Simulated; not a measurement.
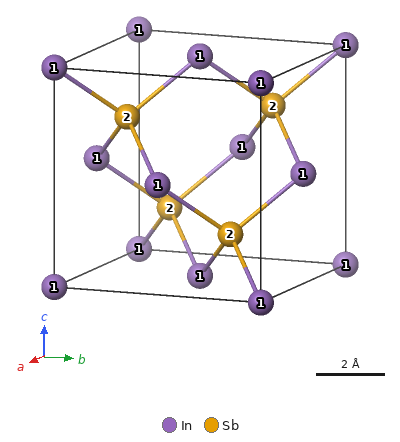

Figure 1. The structure (ball-and-stick view of the cell 4 times as large as that of the calculation, set on its symmetry axes, seen slightly off an axis; atoms are numbered from 1 in the order of the input). An atom can appear more than once, as a periodic image.

Run report: InSb, single-point calculation

- system: InSb (F-43m, 2 atoms in the cell)
- method: DFT, PBE, plane waves, PAW, no spin polarisation

The structure derives from an entry of the Crystallography Open Database. Some settings of this run were made unusual or wrong on purpose. Figures and captions count atoms from 1; the log counts them from 0 in places.

**What the program printed**
```
Warning: crystal.symmetry: narrowed to the stabiliser of the k-point mesh — unitary ops 24 → 1; excluded 23 operations that carry a point of the 10×9×11 mesh (shift [0, 0, 0]) off the mesh (the run samples exactly the mesh kpoints.mp_grid names, as under crystal.symmetry.detect: false, and its converged state has the mesh's symmetry, not the crystal's; ε∞, the Born charges and the force constants of a linear response (`dielectric:` by the response, `phonons.method: dfpt`) are averaged over those of the crystal's operations that the state keeps within a tolerance, where `mesh_tensors`, `unaveraged_element` or `gamma_mean_max_change_ev_ang2` stands beside them; a row that `dielectric.field_direction` solves alone is averaged likewise, with nothing beside; a Γ-centred mesh of equal divisions is mapped onto itself by every operation and keeps the whole group, as does a half-shifted one under kpoints.further_shifts: images)
Engine: dft, aarch64-unknown-linux-gnu
Pseudopotentials: kind: paw
Pseudopotential: In, paw, valence charge 13, recommended cutoff 420 eV (normal), In.paw
Pseudopotential: Sb, paw, valence charge 15, recommended cutoff 420 eV (normal), Sb.paw
Functional definition: PBE
  parameter kappa = 0.804
  parameter beta = 0.06672455060314922
  exchange = pbe_x(kappa = kappa, mu = beta*pi^2/3)
  correlation = pbe_c(beta = beta)
Crystal: 2 atoms, lattice volume = 73.008 Å³
Basis set: ecut = 420 eV, 1411 PW (Γ), exchange–correlation on 64×64×64 points (8 copies of the dense FFT grid, shifted against one another)
Bands: 18, of which v1, the nominal top of the filled ones, is band 14 counted from 1 (13 counted from 0)
Symmetry: 1 space group operations
k-points: 496 of 990 (time reversal used)
Non-local potential: In, projectors of the file, l = 0: 2, l = 1: 2, l = 2: 2, l = 3: 2
Non-local potential: Sb, projectors of the file, l = 0: 2, l = 1: 2, l = 2: 2, l = 3: 2
PAW form: soft (Blöchl's): semilocal exchange-correlation on the pseudo side does not see the compensation charge
PAW one-centre angular grid: In, 590 points (default); XC on 64 Gauss nodes
PAW one-centre angular grid: Sb, 590 points (default); XC on 64 Gauss nodes
Initial density: superposition of atomic densities (neutral atoms: chi_scale 0, normalization atom), corrected by the library's trained network
Initial wavefunctions: pseudopotential atomic-orbital guess
Functional: x = pbe(κ = 0.804, μ = 0.2195149727645171), c = pbe(β = 0.06672455060314922)
SCF iter   1: F=—  HF=-12082.589747 eV  |F-HF|=—  |Δ(HF+E_count)|=         —  Δρ=1.65e-3  dr2=4.94e-3  ethr=1.77e-3  ⟨swp⟩=6.1  Hψ=46994  notcnv=0
preconditioner: auto → none  [insulator: Δε(μ)=0.403 eV  Ē_g=13.770 eV  σ=0.050 eV  W_gap=0.67  n_scr=14 (ndim 8)  ℏωp=18.4 eV  f_vac=0.127  D(μ)=0.06/eV (n_scr^D=0)  ε∞_Penn≈2.8]
SCF iter   2: F=—  HF=-12082.587116 eV  |F-HF|=—  |Δ(HF+E_count)|=   2.63e-3  Δρ=7.74e-4  dr2=5.42e-4  ethr=1.76e-5  ⟨swp⟩=2.0  Hψ=19343  notcnv=0
SCF iter   3: F=—  HF=-12082.587182 eV  |F-HF|=—  |Δ(HF+E_count)|=   6.61e-5  Δρ=2.35e-4  dr2=6.12e-5  ethr=1.93e-6  ⟨swp⟩=2.0  Hψ=13383  notcnv=0
SCF iter   4: F=—  HF=-12082.587275 eV  |F-HF|=—  |Δ(HF+E_count)|=   9.32e-5  Δρ=8.46e-5  dr2=4.99e-6  ethr=2.19e-7  ⟨swp⟩=2.0  Hψ=10913  notcnv=0
SCF iter   5: F=—  HF=-12082.587291 eV  |F-HF|=—  |Δ(HF+E_count)|=   1.61e-5  Δρ=3.48e-5  dr2=5.81e-7  ethr=1.78e-8  ⟨swp⟩=2.4  Hψ=16067  notcnv=0
SCF iter   6: F=—  HF=-12082.587291 eV  |F-HF|=—  |Δ(HF+E_count)|=   2.52e-7  Δρ=1.54e-5  dr2=1.09e-7  ethr=3.57e-10  ⟨swp⟩=5.0  Hψ=31654  notcnv=0
SCF iter   7: F=-12082.587291 eV  HF=-12082.587291 eV  |F-HF|=1.64e-9  |Δ(HF+E_count)|=   4.81e-9  Δρ=2.24e-6  dr2=2.43e-9  ethr=3.57e-10  ⟨swp⟩=4.0  Hψ=29277  notcnv=0
SCF 1 converged in 7 iterations: F = -12082.587291 eV  dr2 = 2.43e-9
  greatest PAW one-centre occupation: 0.995 electrons in one spin orbital (limit 2), on the Sb atom at site 1 (counted from 0), in its partial waves of l = 2
SCF converged after 7 iterations
Free energy (F): -12082.587291 eV
Harris-Foulkes:  -12082.587291 eV  (|F-HF|=1.64e-9)
Internal energy: -12082.587212 eV  (E = F + TS)
E sigma→0 (E₀):  -12082.587252 eV
Entropy (-TS):   -0.000079 eV (-0.039 meV/atom)
Fermi energy:    6.524529 eV
--- Per-component energies (eV) ---
  E_band       = -281.125753
  E_kinetic    = 449.105281
  E_local      = -3289.131142  (includes V_loc(G=0)·N_el)
  E_nonlocal   = 729.684301
  E_hartree    = 1411.638087
  E_xc         = -353.023212
  E_vxc        = -194.583637  (∫ρ·V_xc dr)
  E_paw        = -8731.101473  (= ΣΔE_a)
  E_vpaw       = -799.474710  (= ΣTr[D̂ρ^β])
  E_aug_tail   = 0.000024  (compensation charges beyond the density's cutoff)
  E_ewald      = -2299.759078
  E_smearing   = -0.000079  (= −TS)
  E_closure    = -0.000000  (closes the sum)
  Σ components = -12082.587291   (vs F -12082.587291, Δ=0.00e0)
--- Forces (eV/Å), atoms counted from 1 ---
  atom   1  In     0.00029569     0.00038185     0.00056889
  atom   2  Sb    -0.00029653    -0.00038360    -0.00057008
  max |Σ_I F_I| component: 1.75e-6 eV/Å
--- Stress (GPa, compression-positive) ---
        0.012014      -0.000884       0.004533
       -0.000884       0.008738       0.000585
        0.004533       0.000585       0.011545
  P = ⅓ Tr σ = 0.0108 GPa (0.108 kbar)
```

This output came from the following input.

**Input**
```yaml
crystal:
  lattice:
    - [0.0, 3.3172599326, 3.3172599326]
    - [3.3172599326, 0.0, 3.3172599326]
    - [3.3172599326, 3.3172599326, 0.0]
  atoms:
    - { symbol: In, position: [0.0, 0.0, 0.0] }
    - { symbol: Sb, position: [0.75, 0.75, 0.75] }
basis:
  ecutwfc: 420
  ecutrho_ratio: 4
kpoints:
  mp_grid: { grid: [10, 9, 11] }
hamiltonian:
  xc: pbe
scf:
  occupations: { method: gaussian, width: 0.05 }
  max_iter: 60
output:
  forces: true
  stress: true
```

Launch command:
```bash
dft run input.yaml --threads 4 --pin off --max-ram 7168MiB --backend cpu --events-out ev --progress --plain --runs-dir out
```

**What the run reported**

| quantity | value |
| --- | --- |
| outcome | converged |
| space group (tolerance 0.01 Å) | F-43m (216) |
| electrons treated | 28 |
| free energy | −12082.5873 eV |
| Fermi energy | 6.525 eV |
| pressure | 0.01 GPa |
| largest force (length of the vector) | 0.001 eV/Å |
| hardware | 4 threads of Arm Neoverse V2, 24 GiB of memory available, shared host |
| wall time | 18 s (CPU time 72 s) |
| peak memory | 0.89 GiB |

This input holds a deliberate fault: a mesh that breaks the symmetry (`kpoints.mp_grid.grid`). The mesh lacks the symmetry of the lattice, so spurious forces and shear stress can appear. The run converged all the same; its numbers are those of the faulty input and shouldn't be used. Warnings of the run: the k-point mesh lowers the symmetry that the run can use.
